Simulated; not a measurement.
**Run report: AlBNH$_{5}$, single-point calculation**

- system: AlBNH$_{5}$
- method: RKS B3LYP-D4/def2-TZVPP

The geometry comes from this level: PBE0-D4/def2-TZVP.

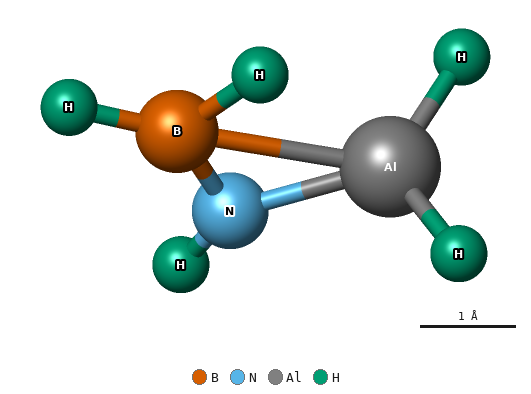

The input geometry (ball-and-stick view, seen at a tilt). Sticks mark near contacts.

Input file:
```yaml
crystal:
  periodic: [false, false, false]
  atoms:
    - {symbol: B, position_ang: [-0.148420, 0.500367, -0.314415]}
    - {symbol: N, position_ang: [-0.702673, -0.395112, 0.559922]}
    - {symbol: Al, position_ang: [0.895015, -1.272014, 0.730590]}
    - {symbol: H, position_ang: [-0.604262, 1.435560, -0.896048]}
    - {symbol: H, position_ang: [1.164064, -2.532930, -0.186658]}
    - {symbol: H, position_ang: [-1.661722, -0.383313, 0.857872]}
    - {symbol: H, position_ang: [1.070305, 0.259887, -0.517693]}
    - {symbol: H, position_ang: [1.843774, -0.881554, 1.935180]}
basis:
  gaussian: {orbitals: def2-TZVPP}
hamiltonian: {xc: {name: B3LYP}, dispersion: d4}
```

Machine: 2 threads of AMD EPYC, 31 GiB of memory available, shared host.

Run as:
```bash
dft run in.yaml --threads 2 --pin off --events-out ev --progress --plain --max-ram 4352MiB
```

The program's output:
```
Functional definition: B3LYP
  name "B3LYP"
  cite "Stephens, Devlin, Chabalowski & Frisch, J. Phys. Chem. 98, 11623 (1994) doi:10.1021/j100096a001"
  cite "Becke, Phys. Rev. A 38, 3098 (1988) doi:10.1103/PhysRevA.38.3098"
  cite "Lee, Yang & Parr, Phys. Rev. B 37, 785 (1988) doi:10.1103/PhysRevB.37.785"
  cite "Vosko, Wilk & Nusair, Can. J. Phys. 58, 1200 (1980) doi:10.1139/p80-159"
  parameter a0 = 0.2
  parameter ax = 0.72
  parameter ac = 0.81
  exchange = (1 - a0 - ax)*slater_x + ax*b88_x + a0*exact_x
  correlation = (1 - ac)*vwn_rpa_c + ac*lyp_c
912 factors; their error is unknown
mean field evaluation 1: about -8839.5639 eV, gradient 6.5e1 eV
mean field evaluation 2: about -8819.8232 eV, gradient 1.1e2 eV
mean field evaluation 4: about -8847.7631 eV, gradient 6.0e0 eV
mean field evaluation 8: about -8847.8684 eV, gradient 3.2e-2 eV
mean field -8847.86839348 eV, -325.1531661599 hartree, gradient 6.7e-5 eV, S^2 0.000000; 0 other end points of the search recorded, 0 dependent functions left out
reference -8847.86866418 eV, -325.1531761077 hartree; 15, 15 occupied and 159, 159 virtual orbitals, 912 factors
Total energy: -8848.06448793 eV, -325.1603724978 hartree
```

Key numbers:

```json
{"quantity": "outcome", "value": "converged"}
{"quantity": "total energy", "value": "−8848.0645 eV"}
{"quantity": "mean-field energy", "value": "−8847.8687 eV"}
{"quantity": "dispersion energy", "value": "−0.1958 eV"}
{"quantity": "SCF solution under orbital rotations", "value": "stable"}
{"quantity": "wall time", "value": "3.6 s (CPU time 6.7 s)"}
{"quantity": "peak memory", "value": "0.32 GiB"}
```
